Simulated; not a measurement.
Run report: Ti4HO2, single-point calculation (part 1 of 3)

The run: single-point calculation of Ti4HO2 (slab, 7 atoms in the cell). Method and program: DFT PBE, scalar-relativistic, plane waves, PAW, PAW set soft_1, spin-polarised.

The structure derives from an entry of the Crystallography Open Database. Figures and captions count atoms from 1; the log counts them from 0 in places.

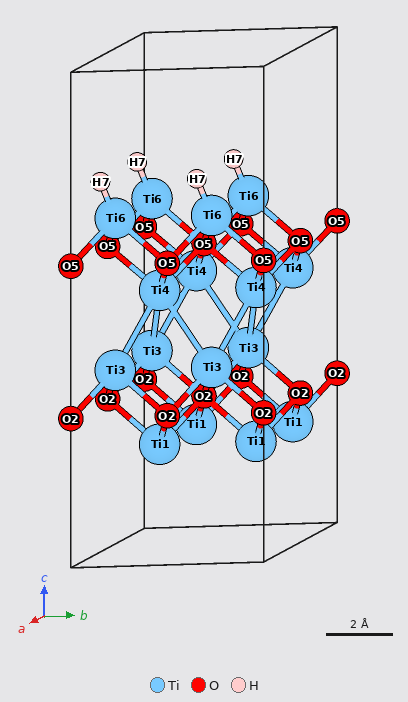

Fig. 1: The input geometry (ball-and-stick view of the 2 × 2 repeat of the cell, with the vacuum cut short, seen slightly off an axis; atoms are numbered from 1 in the order of the input). An atom can appear more than once, as a periodic image.

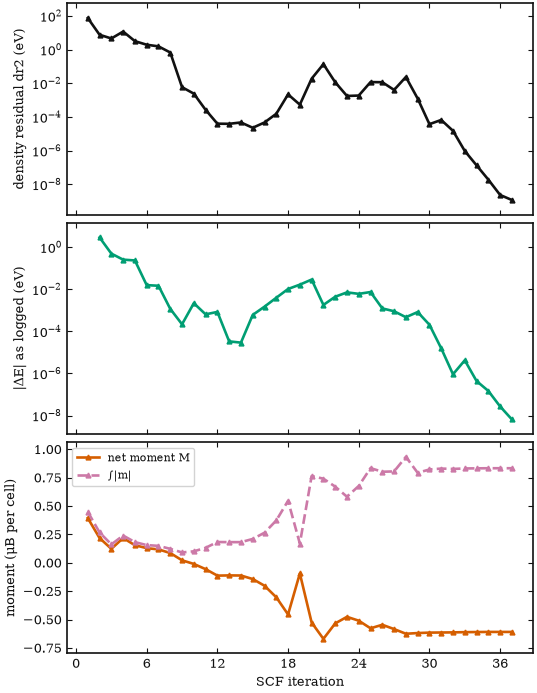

Fig. 2: Convergence of the self-consistent field: density residual dr2, size of the energy change and magnetic moment against the SCF iteration. The residual falls unevenly and jumps up by a factor of two or more 8 times on the way down. The net moment goes from 0.4 to −0.6 μB per cell.

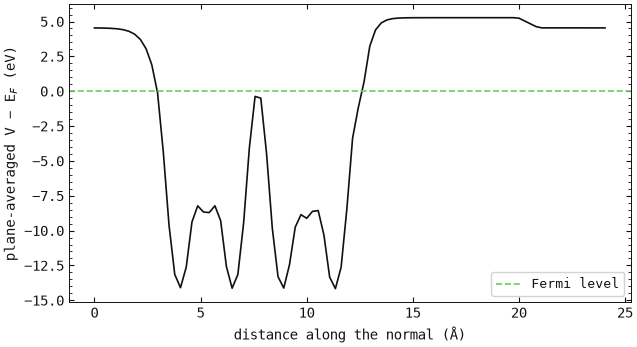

Fig. 3: Plane average of the electrostatic potential energy of an electron across the cell, from the Fermi level. The vacuum level lies 5.27 eV above the Fermi level on the upper side and 4.54 eV on the lower.

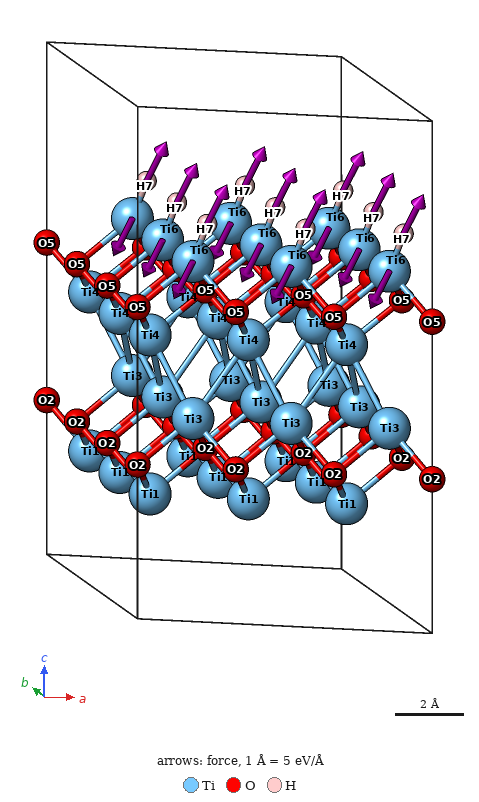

Fig. 4: Forces on the atoms as pink arrows (ball-and-stick view of the 3 × 3 repeat of the cell, with the vacuum cut short, seen slightly off an axis; atoms are numbered from 1 in the order of the input); the smallest are left out. The largest act on H7 (7.77 eV/Å); Ti6 (7.43 eV/Å). The geometry is not a stationary point of this energy.

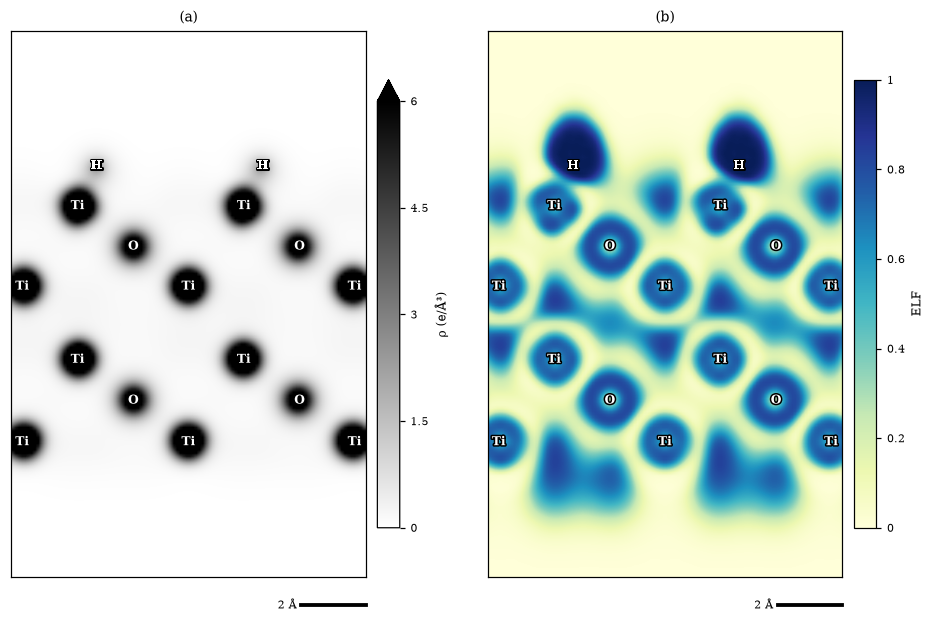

Fig. 5: (a) valence charge density (pseudo); (b) electron localisation function on the (110) plane of the calculation cell, a cut from vacuum to vacuum. Atoms in the plane: Ti, O and H. Ti–H (1.36 Å): the density is about 2.7 e/Å³ at the midpoint, with its minimum of 1.4 e/Å³ about 0.9 Å from Ti; the ELF climbs to about 1 towards the hydrogen, as it does in any bond to H. Ti–O (2.12 Å): ρ is about 0.46 e/Å³ halfway; the ELF is about 0.10 at the midpoint (no shared pair; the contact is polar). Ti–Ti (2.85 Å): ρ is about 0.22 e/Å³ halfway; the ELF is about 0.30 at the midpoint (no shared electron pair). The density dies away to nearly zero in the vacuum. The strong features right at Ti lie inside the PAW spheres (semicore, d or f shells) and say nothing about bonding. Core electrons are frozen (PAW), so the fields are smoothed inside the atomic spheres.

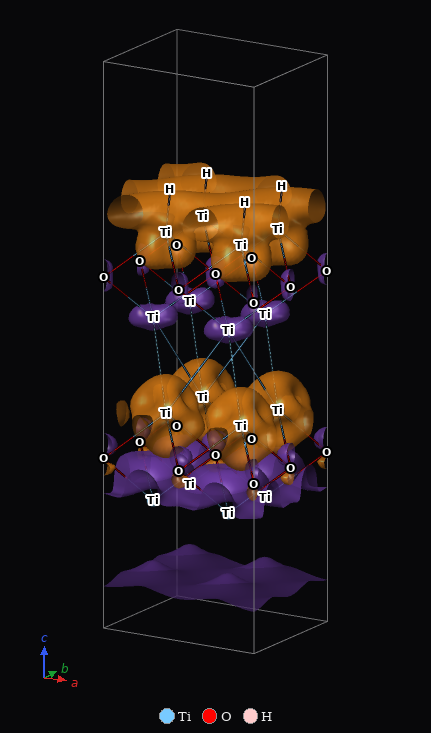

Fig. 6: Isosurfaces of the spin density at +0.004 (orange) and −0.004 e/Å³ (purple), seen slightly off an axis. Sticks mark near contacts. The spin density sits on Ti: −0.3 μB in one cell of 7 atoms. The cell of the calculation (7 atoms) carries 0.6 μB net.

The input that produced these results follows, with the program's output.

### The input
```yaml
crystal:
  lattice:
    - [2.978856368, 0.0, 0.0]
    - [-1.489428184, 2.5797652889, 0.0]
    - [0.0, 0.0, 24.3294033481]
  atoms:
    - { symbol: Ti, position: [0.3333333333, 0.6666666667, 0.1644101149] }
    - { symbol: O, position: [0.0, 0.0, 0.2169928103] }
    - { symbol: Ti, position: [0.6666666667, 0.3333333333, 0.2695755056] }
    - { symbol: Ti, position: [0.3333333333, 0.6666666667, 0.3629772684] }
    - { symbol: O, position: [0.0, 0.0, 0.4136438293] }
    - { symbol: Ti, position: [0.6666666667, 0.3333333333, 0.4656671266] }
    - { symbol: H, position: [0.7777777778, 0.2222222222, 0.5162232369], spin: 1.0 }
basis:
  ecutwfc: 420
kpoints:
  mp_grid: { grid: [9, 9, 1] }
hamiltonian:
  xc: pbe
  pseudopotentials: { kind: paw, paw: { folder: soft_1 } }
scf:
  occupations: { method: gaussian, width: 0.1 }
output:
  forces: true
  eigenvalues: true
  populations: true
  write_density: true
  write_potential: true
  elf: true
  volumetric_format: npy
magnetization:
  spin_polarized: true
efield:
  axis: 3
  dipole_correction: true
  ramp_width: 0.04
```

Command:
```bash
dft run input.yaml --threads 2 --pin off --max-ram 6144MiB --backend cpu --events-out ev --progress --plain --runs-dir out
```

### What the program printed
```
Engine: dft, x86_64-unknown-linux-gnu
Pseudopotentials: kind: paw
Pseudopotential: Ti, paw, valence charge 12, recommended cutoff 420 eV (normal), [file]
Pseudopotential: O, paw, valence charge 6, recommended cutoff 420 eV (normal), [file]
Pseudopotential: H, paw, valence charge 1, recommended cutoff 420 eV (normal), [file]
Functional definition: PBE
  parameter kappa = 0.804
  parameter beta = 0.06672455060314922
  exchange = pbe_x(kappa = kappa, mu = beta*pi^2/3)
  correlation = pbe_c(beta = beta)
Crystal: 7 atoms, lattice volume = 186.965 Å³
Basis set: ecut = 420 eV, 3597 PW (Γ), exchange–correlation on 40×40×360 points (8 copies of the dense FFT grid, shifted against one another)
Bands: 38, of which v1, the nominal top of the filled ones, is band 31 counted from 1 (30 counted from 0)
Symmetry: 2 space group operations
k-points: 25 of 81 (time reversal used)
Non-local potential: Ti, projectors of the file, l = 0: 3, l = 1: 2, l = 2: 3, l = 3: 1
Non-local potential: O, projectors of the file, l = 0: 2, l = 1: 2, l = 2: 1
Non-local potential: H, projectors of the file, l = 0: 2, l = 1: 1
PAW form: soft (Blöchl's): semilocal exchange-correlation on the pseudo side does not see the compensation charge
PAW one-centre angular grid: Ti, 590 points (default); XC on 64 Gauss nodes
PAW one-centre angular grid: O, 110 points (default); XC on 64 Gauss nodes
PAW one-centre angular grid: H, 110 points (default); XC on 64 Gauss nodes
Initial density: superposition of atomic densities (neutral atoms: chi_scale 0, normalization atom)
Starting moments: Σ|m| = 1 μB on 1 of 7 sites
Initial wavefunctions: pseudopotential atomic-orbital guess
Functional: x = pbe(κ = 0.804, μ = 0.2195149727645171), c = pbe(β = 0.06672455060314922)
```

The PBE single point behind this (7 atoms in its input) took 38 s (wall time) on 2 threads of Intel Xeon 6975P-C (Granite Rapids), with a peak memory of 0.62 GiB. The host was shared, so the time is rough. The program was a development build.
